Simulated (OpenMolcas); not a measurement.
# Mo³⁺ among point charges: CASSCF and CASPT2 levels and susceptibility

Aim: the splitting of the states of Mo³⁺ in the field of 6 point charges, its lowest levels with spin-orbit coupling and its magnetic susceptibility.

Program: OpenMolcas 26.06. Level of theory: state-averaged CASSCF and CASPT2, spin-orbit coupling by RASSI with atomic mean-field integrals. These are calculated values, not measurements, unless marked.

**1. What is computed**

| Quantity | Value |
| --- | --- |
| Species | Mo³⁺ (molybdenum, Z = 42, 39 electrons) |
| Basis | ANO-RCC-VTZP [7s6p4d2f1g], 68 functions |
| Scalar Hamiltonian | DKH2, point nucleus |
| Inactive shells | 1s 2s 2p 3s 3p 3d 4s 4p |
| Active space | 3 electrons in 5 orbitals (4d) |
| Some configurations of this space | 4d3 |
| Orbitals | optimised for each spin and parity, averaged over all roots |

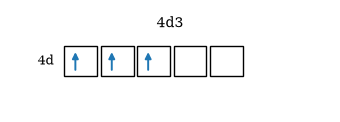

Occupation of the outer shells (arrows by Hund's rule).

The ion sits among 6 point charges of -0.5 e arranged as a tetragonal octahedron (D4h), 1.88 Å from the ion, with the axial distance 1.974 Å.

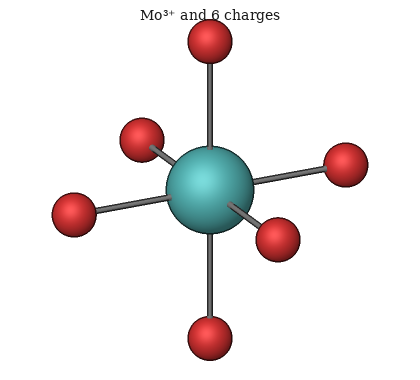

The ion and the point charges (red).

Each step is its own input file, run in one work folder so that later steps find the files of earlier ones. Labels, J, g values, rates, χT and fits are worked out afterwards by a script from the matrices that RASSI stores. The input lists half of the charges; inversion (Group=XYZ) makes the rest.

**2. Basis and integrals**

The input, a.inp:

```
&GATEWAY
Coord
1

Mo 0.0 0.0 0.0
Basis=ANO-RCC-VTZP
Group=XYZ
NoMove
AngMom=0.0 0.0 0.0
AMFI
XField
3 Angstrom 0
1.880000 0.000000 0.000000 -0.500000
0.000000 1.880000 0.000000 -0.500000
0.000000 0.000000 1.974000 -0.500000
&SEWARD
```

Standard output:

```text
Basis set label: MO.ANO-RCC...7S6P4D2F1G.

      Electronic valence basis set:
      ------------------
      Associated Effective Charge  42.000000 au
      Associated Actual Charge     42.000000 au
      Nuclear Model: Point charge

      Shell  nPrim  nBasis  Cartesian Spherical Contaminant
         s      21       7        X
         p      18       6        X
         d      13       4                 X
         f       6       2                 X
         g       4       1                 X
                  Relativistic Douglas-Kroll-Hess integrals:
                    - DKH order of Hamiltonian: 2
                    - DKH order of Properties : 0
                  Atomic mean-field integrals
```

**3. CASSCF: quartets of even parity, 10 roots**

The input, a.inp:

```
&RASSCF
FileOrb=start.orb
Symmetry=1
Spin=4
nActEl=3 0 0
Inactive=9 9
Ras2=5 0
CIRoot=10 10 1
SDav=10
CIMx=300
Iter=120 100
PrWF=0.3
OrbListing=Nothing
MaxOrb=0
>>> COPY $Project.JobIph JOB001
```

start.orb holds the contracted functions of the basis, ordered by shell, or the orbitals of the step before.

Standard output:

```text
Wave function specifications:
      -----------------------------

      Number of closed shell electrons          36
      Number of electrons in active shells       3
      Max number of holes in RAS1 space          0
      Max nr of electrons in RAS3 space          0
      Number of inactive orbitals               18
      Number of active orbitals                  5
      Number of secondary orbitals              45
      Spin quantum number                      1.5
      State symmetry                             1
Orbital specifications:
      -----------------------

      Symmetry species                           1   2
                                                ag  au
      Frozen orbitals                            0   0
      Inactive orbitals                          9   9
      Active orbitals                            5   0
      RAS1 orbitals                              0   0
      RAS2 orbitals                              5   0
      RAS3 orbitals                              0   0
      Secondary orbitals                        22  23
      Deleted orbitals                           0   0
      Number of basis functions                 36  32
      Number of CSFs                            10
      Number of root(s) required                10
      Iter CI   SX   CI       RASSCF       Energy    max ROT     max BLB   max BLB  Level Ln srch  Step   QN
          iter iter root      energy       change     param      element    value   shift minimum  type update
 Nr of preliminary CI iterations:   1
      Total energies have been shifted. Add                -4000.00 au
        1   1   10    0   -46.28823493    0.00E+00   1.88E-01*   8  14 2 -2.15E-01*  0.21   0.00    SX    NO
        2   1   10    0   -46.42473155   -1.36E-01* -1.73E-02    9  17 1 -8.52E-02*  0.31   0.00    SX    NO
        3   1    9    0   -46.43063955   -5.91E-03*  8.53E-03    6  25 1  1.37E-02*  0.30   0.00    SX    NO
        4   1    8    0   -46.43098045   -3.41E-04* -7.70E-04    9  17 1 -5.74E-03*  0.30   0.00    SX    NO
        5   1    7    0   -46.43100361   -2.32E-05*  4.25E-04    8  27 1  9.52E-04*  0.30   0.85    QN   YES
        6   1    6    0   -46.43100537   -1.76E-06*  2.40E-04    9  15 2  8.64E-05   0.30   1.14    QN   YES
        7   1    5    0   -46.43100545   -7.16E-08*  1.07E-04    9  12 2 -2.34E-05   0.30   1.17    QN   YES
        8   1    5    0   -46.43100545   -5.38E-09  -4.66E-05   12  15 1 -7.54E-06   0.30   1.34    QN   YES
      Convergence after  8 iterations
        9   1    5    0   -46.43100545   -7.99E-10  -4.66E-05    7  13 2 -2.98E-06   0.30   1.34    QN   YES
      Natural orbitals and occupation numbers for root  1
      sym 1:   1.000000   1.000000   0.000000   1.000000   0.000000
      Natural orbitals and occupation numbers for root  2
      sym 1:   0.996837   0.996837   1.000000   0.003163   0.003163
      Natural orbitals and occupation numbers for root  3
      sym 1:   0.996837   0.003163   1.000000   0.996837   0.003163
::    RASSCF root number  1 Total energy:  -4046.47141865
::    RASSCF root number  2 Total energy:  -4046.45259796
::    RASSCF root number  3 Total energy:  -4046.45259796
::    RASSCF root number  4 Total energy:  -4046.45044026
::    RASSCF root number  5 Total energy:  -4046.43795903
::    RASSCF root number  6 Total energy:  -4046.43687644
::    RASSCF root number  7 Total energy:  -4046.43687644
::    RASSCF root number  8 Total energy:  -4046.39258498
::    RASSCF root number  9 Total energy:  -4046.38935139
::    RASSCF root number 10 Total energy:  -4046.38935139
```

**4. CASSCF: doublets of even parity, 40 roots**

The input, a.inp:

```
&RASSCF
FileOrb=start.orb
Symmetry=1
Spin=2
nActEl=3 0 0
Inactive=9 9
Ras2=5 0
CIRoot=40 40 1
SDav=40
CIMx=300
Iter=120 100
PrWF=0.3
OrbListing=Nothing
MaxOrb=0
>>> COPY $Project.JobIph JOB002
```

Standard output:

```text
Wave function specifications:
      -----------------------------

      Number of closed shell electrons          36
      Number of electrons in active shells       3
      Max number of holes in RAS1 space          0
      Max nr of electrons in RAS3 space          0
      Number of inactive orbitals               18
      Number of active orbitals                  5
      Number of secondary orbitals              45
      Spin quantum number                      0.5
      State symmetry                             1
Orbital specifications:
      -----------------------

      Symmetry species                           1   2
                                                ag  au
      Frozen orbitals                            0   0
      Inactive orbitals                          9   9
      Active orbitals                            5   0
      RAS1 orbitals                              0   0
      RAS2 orbitals                              5   0
      RAS3 orbitals                              0   0
      Secondary orbitals                        22  23
      Deleted orbitals                           0   0
      Number of basis functions                 36  32
      Number of CSFs                            40
      Number of root(s) required                40
      Iter CI   SX   CI       RASSCF       Energy    max ROT     max BLB   max BLB  Level Ln srch  Step   QN
          iter iter root      energy       change     param      element    value   shift minimum  type update
 Nr of preliminary CI iterations:   1
      Total energies have been shifted. Add                -4000.00 au
        1   1    8    0   -46.34601176    0.00E+00  -1.15E-02   14  22 1 -7.41E-03*  0.29   0.00    SX    NO
        2   1    8    0   -46.34650974   -4.98E-04*  1.25E-03    7  15 2 -4.56E-03*  0.29   0.00    SX    NO
        3   1    7    0   -46.34653349   -2.38E-05*  5.24E-04    5  27 1 -5.62E-04*  0.29   0.00    SX    NO
        4   1    7    0   -46.34653506   -1.56E-06*  5.95E-05    8  13 2 -3.33E-04*  0.29   0.00    SX    NO
        5   1    6    0   -46.34653517   -1.12E-07*  4.31E-05    8  23 1 -4.13E-05   0.29   1.11    QN   YES
        6   1    4    0   -46.34653518   -9.38E-09  -9.79E-06   12  15 1 -2.84E-06   0.29   0.99    QN   YES
      Convergence after  6 iterations
        7   1    4    0   -46.34653518   -1.19E-10  -9.79E-06   12  15 1 -1.48E-06   0.29   0.99    QN   YES
      Natural orbitals and occupation numbers for root  1
      sym 1:   0.095714   0.047591   0.980477   0.895740   0.980477
      Natural orbitals and occupation numbers for root  2
      sym 1:   0.057883   0.082763   0.931355   0.996643   0.931355
      Natural orbitals and occupation numbers for root  3
      sym 1:   0.122570   0.084093   0.992746   0.872156   0.928435
::    RASSCF root number  1 Total energy:  -4046.40431290
::    RASSCF root number  2 Total energy:  -4046.40396017
::    RASSCF root number  3 Total energy:  -4046.40173913
::    RASSCF root number  4 Total energy:  -4046.40173913
::    RASSCF root number  5 Total energy:  -4046.40157589
::    RASSCF root number  6 Total energy:  -4046.39252884
::    RASSCF root number  7 Total energy:  -4046.38854263
::    RASSCF root number  8 Total energy:  -4046.38854263
::    RASSCF root number  9 Total energy:  -4046.38806342
::    RASSCF root number 10 Total energy:  -4046.38075093
::    RASSCF root number 11 Total energy:  -4046.38075093
::    RASSCF root number 12 Total energy:  -4046.37994814
::    RASSCF root number 13 Total energy:  -4046.37800016
::    RASSCF root number 14 Total energy:  -4046.37643063
::    RASSCF root number 15 Total energy:  -4046.37643063
::    RASSCF root number 16 Total energy:  -4046.37133462
::    RASSCF root number 17 Total energy:  -4046.37008991
::    RASSCF root number 18 Total energy:  -4046.36561912
::    RASSCF root number 19 Total energy:  -4046.36345582
::    RASSCF root number 20 Total energy:  -4046.36345582
::    RASSCF root number 21 Total energy:  -4046.35924268
::    RASSCF root number 22 Total energy:  -4046.35924268
::    RASSCF root number 23 Total energy:  -4046.35692596
::    RASSCF root number 24 Total energy:  -4046.35632868
::    RASSCF root number 25 Total energy:  -4046.35167507
::    RASSCF root number 26 Total energy:  -4046.35167507
::    RASSCF root number 27 Total energy:  -4046.34293696
::    RASSCF root number 28 Total energy:  -4046.33962926
::    RASSCF root number 29 Total energy:  -4046.31899407
::    RASSCF root number 30 Total energy:  -4046.31737318
```

**5. RASSI: spin-orbit coupling between the states**

The input, a.inp:

```
&RASSI
NrOfJobIphs=2 10 40
1 2 3 4 5 6 7 8 9 10
1 2 3 4 5 6 7 8 9 10 11 12 13 14 15 16 17 18 19 20 21 22 23 24 25 26 27
28 29 30 31 32 33 34 35 36 37 38 39 40
IphNames
JOB001
JOB002
EJob
SpinOrbit
DIPRint=1.0
SOCoupling=1000.0
Subsets=2
Property=9
'ANGMOM' 1 'ANGMOM' 2 'ANGMOM' 3 'MLTPL  1' 1 'MLTPL  1' 2 'MLTPL  1' 3
'AMFI' 1 'AMFI' 2 'AMFI' 3
SOProperty=3
'ANGMOM' 1 'ANGMOM' 2 'ANGMOM' 3
```

Standard output:

```text
SPIN-FREE ENERGIES:
  (Shifted by EMIN (a.u.) =      -4046.4714186537)

 SF State       Relative EMIN(au)   Rel lowest level(eV)    D:o, cm**(-1)      L_eff

     1             0.0000000000        0.0000000000              0.0000         3.0
     2             0.0188206932        0.5121371530           4130.6647         3.0
     3             0.0188206932        0.5121371530           4130.6647         3.0
     4             0.0209783984        0.5708513021           4604.2263         3.0
     5             0.0334596218        0.9104826934           7343.5382         2.9
     6             0.0345422108        0.9399414409           7581.1390         3.0
     7             0.0345422108        0.9399414409           7581.1390         3.0
    11             0.0671057529        1.8260405618          14728.0104         4.0
    12             0.0674584802        1.8356387606          14805.4251         4.0
    13             0.0696795223        1.8960763951          15292.8875         4.1
    14             0.0696795223        1.8960763951          15292.8875         4.1
    15             0.0698427658        1.9005184774          15328.7153         4.1
     8             0.0788336702        2.1451734493          17301.9907         1.2
    16             0.0788898152        2.1467012331          17314.3131         4.0
     9             0.0820672618        2.2331639591          18011.6820         1.1
    10             0.0820672618        2.2331639591          18011.6820         1.1
    17             0.0828760240        2.2551714984          18189.1848         3.7
    18             0.0828760240        2.2551714984          18189.1848         3.7
    19             0.0833552377        2.2682115686          18294.3601         3.8
    20             0.0906677201        2.4671943512          19899.2644         4.3
    21             0.0906677201        2.4671943512          19899.2644         4.3
    22             0.0914705111        2.4890394068          20075.4567         4.5
    23             0.0934184917        2.5420466593          20502.9890         4.3
    24             0.0949880276        2.5847559065          20847.4623         4.0
    25             0.0949880276        2.5847559065          20847.4623         4.0
    26             0.1000840368        2.7234253811          21965.9071         3.9
    27             0.1013287388        2.7572954487          22239.0876         3.9
    28             0.1057995350        2.8789520125          23220.3140         2.9
    29             0.1079628288        2.9378182342          23695.1020         3.5
    30             0.1079628288        2.9378182342          23695.1020         3.5
    31             0.1121759700        3.0524636474          24619.7797         4.8
    32             0.1121759700        3.0524636474          24619.7797         4.8
    33             0.1144926906        3.1155048261          25128.2411         4.8
    34             0.1150899766        3.1317578065          25259.3302         3.1
    35             0.1197435876        3.2583890130          26280.6797         3.2
    36             0.1197435876        3.2583890130          26280.6797         3.2
    37             0.1284816913        3.4961649285          28198.4718         3.6
    38             0.1317893904        3.5861720056          28924.4279         3.6
    39             0.1524245805        4.1476841323          33453.3286         3.0
    40             0.1540454739        4.1917908902          33809.0736         3.0
Eigenvalues of complex Hamiltonian:
   -----------------------------------
  (Shifted by EMIN (a.u.) =      -4046.4714186537)

 SO State       Relative EMIN(au)   Rel lowest level(eV)    D:o, cm**(-1)     J-value

     1            -0.0015083825        0.0000000000              0.0000         2.4
     2            -0.0015083825        0.0000000000              0.0000         2.4
     3            -0.0014373707        0.0019323286             15.5853         2.4
     4            -0.0014373707        0.0019323286             15.5853         2.4
     5             0.0164515506        0.4887146768           3941.7497         2.3
     6             0.0164515506        0.4887146768           3941.7497         2.3
     7             0.0177057184        0.5228423205           4217.0077         2.4
     8             0.0177057184        0.5228423205           4217.0077         2.4
     9             0.0182074928        0.5364962983           4327.1345         2.9
    10             0.0182074928        0.5364962983           4327.1345         2.9
    11             0.0192238698        0.5641533247           4550.2034         2.2
    12             0.0192238698        0.5641533247           4550.2034         2.2
    13             0.0193126877        0.5665701824           4569.6967         2.9
    14             0.0193126877        0.5665701824           4569.6967         2.9
    15             0.0207542869        0.6057980951           4886.0912         2.3
    16             0.0207542869        0.6057980951           4886.0912         2.3
    17             0.0313626879        0.8944673929           7214.3661         2.5
    18             0.0313626879        0.8944673929           7214.3661         2.5
    19             0.0320951388        0.9143983971           7375.1204         2.7
    20             0.0320951388        0.9143983971           7375.1204         2.7
    21             0.0335757685        0.9546883845           7700.0811         3.0
    22             0.0335757685        0.9546883845           7700.0811         3.0
    23             0.0360489291        1.0219865114           8242.8771         2.7
    24             0.0360489291        1.0219865114           8242.8771         2.7
    25             0.0361788988        1.0255231666           8271.4022         3.8
    26             0.0361788988        1.0255231666           8271.4022         3.8
    27             0.0379321751        1.0732322445           8656.2018         3.5
    28             0.0379321751        1.0732322445           8656.2018         3.5
    29             0.0657818749        1.8310611828          14768.5044         2.9
    30             0.0657818749        1.8310611828          14768.5044         2.9
    31             0.0660210112        1.8375684134          14820.9888         3.3
    32             0.0660210112        1.8375684134          14820.9888         3.3
    33             0.0688526320        1.9146207408          15442.4577         3.8
    34             0.0688526320        1.9146207408          15442.4577         3.8
    35             0.0691207011        1.9219152730          15501.2921         2.7
    36             0.0691207011        1.9219152730          15501.2921         2.7
    37             0.0694757375        1.9315763070          15579.2136         3.1
    38             0.0694757375        1.9315763070          15579.2136         3.1
    39             0.0767992791        2.1308600238          17186.5451         1.6
    40             0.0767992791        2.1308600238          17186.5451         1.6
    41             0.0768287172        2.1316610777          17193.0061         1.7
Weights of the five most important spin-orbit-free states for each spin-orbit state.

 SO State  Total energy (au)           Spin-free states, spin, and weights
 -------------------------------------------------------------------------------------------------------
    1        -0.001508       1 1.5  0.9366    3 1.5  0.0276    2 1.5  0.0276    4 1.5  0.0035   19 0.5  0.0020
    2        -0.001508       1 1.5  0.9366    3 1.5  0.0276    2 1.5  0.0276    4 1.5  0.0035   19 0.5  0.0020
    3        -0.001437       1 1.5  0.9439    4 1.5  0.0284    2 1.5  0.0112    3 1.5  0.0112   18 0.5  0.0015
    4        -0.001437       1 1.5  0.9439    4 1.5  0.0284    2 1.5  0.0112    3 1.5  0.0112   17 0.5  0.0015
    5         0.016452       2 1.5  0.4649    3 1.5  0.4649    7 1.5  0.0248    6 1.5  0.0248    1 1.5  0.0127
    6         0.016452       2 1.5  0.4649    3 1.5  0.4649    7 1.5  0.0248    6 1.5  0.0248    1 1.5  0.0127
    7         0.017706       3 1.5  0.4247    2 1.5  0.4247    5 1.5  0.0789    6 1.5  0.0193    7 1.5  0.0193
    8         0.017706       2 1.5  0.4247    3 1.5  0.4247    5 1.5  0.0789    6 1.5  0.0193    7 1.5  0.0193
    9         0.018207       3 1.5  0.4407    2 1.5  0.4407    1 1.5  0.0457    4 1.5  0.0345    5 1.5  0.0246
   10         0.018207       3 1.5  0.4407    2 1.5  0.4407    1 1.5  0.0457    4 1.5  0.0345    5 1.5  0.0246
   11         0.019224       4 1.5  0.8606    7 1.5  0.0410    6 1.5  0.0410    3 1.5  0.0252    2 1.5  0.0252
   12         0.019224       4 1.5  0.8606    7 1.5  0.0410    6 1.5  0.0410    2 1.5  0.0252    3 1.5  0.0252
```

These steps took 8.8 s in all on 1 thread, shared host.

States without spin-orbit coupling:

```tsv
state	degeneracy	E (cm-1)	free-ion L (%)
4B1	1	0	F (100)
4E	2	4131	F (100)
4B2	1	4604	F (100)
4A2	1	7344	F (95)
4E	2	7581	F (98)
2A1	1	14728	G (75)
2B1	1	14805	G (75)
2E	2	15293	G (67)
2A2	1	15329	G (64)
4A2	1	17302	P (95)
2A1	1	17314	G (100)
4E	2	18012	P (98)
2E	2	18189	G (82)
2B2	1	18294	G (76)
2E	2	19899	H (67)
2B2	1	20075	H (70)
2A2	1	20503	H (62)
2E	2	20847	H (55)
2B1	1	21966	H (54)
2A1	1	22239	H (53)
2A2	1	23220	P (62)
2E	2	23695	P (47)
2E	2	24620	H (80)
2A2	1	25128	H (82)
```

With spin-orbit coupling:

```csv
E (cm-1),Degeneracy,Label,2S+1,g
0.0,2,E3/2,4,1.49 2.99 2.99
15.6,2,E1/2,4,0.04 0.04 4.59
3942,2,E3/2,4,1.70 1.70 2.36
4217,2,E1/2,4,1.78 2.71 2.71
4327,2,E3/2,4,0.15 2.53 2.53
4550,2,E3/2,4,2.50 2.52 2.52
4570,2,E1/2,4,1.28 3.74 3.74
4886,2,E1/2,4,0.00 0.00 7.20
7214,2,E3/2,4,0.53 0.53 2.42
7375,2,E1/2,4,0.11 2.70 2.70
7700,2,E3/2,4,1.37 1.37 4.64
8243,2,E1/2,4,2.52 2.59 2.59
8271,2,E3/2,4,2.13 2.13 2.74
8656,2,E1/2,4,4.06 4.88 4.88
14769,2,E1/2,2,0.16 0.16 2.10
14821,2,E3/2,2,0.55 1.98 1.98
15442,2,E3/2,2,2.46 2.98 2.98
15501,2,E1/2,2,1.36 1.36 2.73
15579,2,E1/2,2,0.17 0.17 0.52
17187,2,E1/2,4,1.61 2.84 2.84
17193,2,E3/2,4,0.36 0.36 5.12
17671,2,E1/2,4,2.61 2.61 3.00
18015,2,E1/2,2,3.23 3.23 3.57
18162,2,E3/2,2,1.47 1.47 1.89
```

The table of states holds 24 of 37 computed; the rest, higher up, is left out. Principal g values are given for doublets only; a zero marks a field direction without first-order Zeeman splitting.

Powder χT (cm³ K/mol): 0.70 at 2 K, 0.81 at 5 K, 0.93 at 10 K, 1.01 at 20 K, 1.06 at 50 K, 1.09 at 100 K, 1.11 at 150 K, 1.14 at 200 K, 1.16 at 250 K, 1.18 at 300 K.

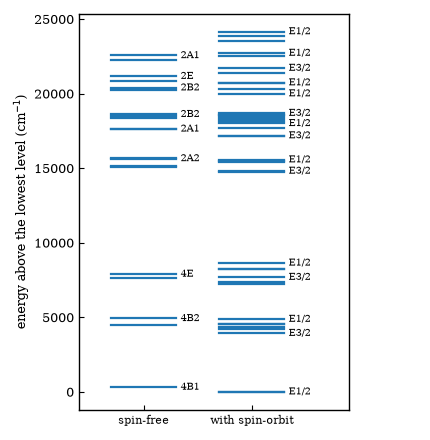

The states in the field without (left) and with (right) spin-orbit coupling.

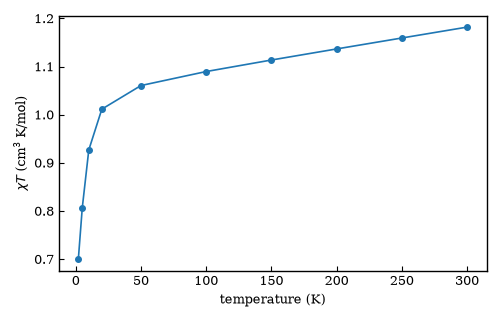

χT against temperature.

Orbitals of the lowest block (energies include the constant potential of the surroundings):

```tsv
shell	space	energy (hartree)	mean occupation	⟨r²⟩ (bohr²)
1s	inactive	-739.0869	2.000	0.00163
2s	inactive	-107.5206	2.000	0.0277
2p	inactive	-95.9753	6.000	0.0219
3s	inactive	-19.8274	2.000	0.208
3p	inactive	-15.9295	6.000	0.213
3d	inactive	-9.5693	10.000	0.206
4s	inactive	-3.2776	2.000	1.38
4p	inactive	-2.1067	6.000	1.69
4d	RAS2		3.000	3.04
```

(Continued in part 2 of 2.)
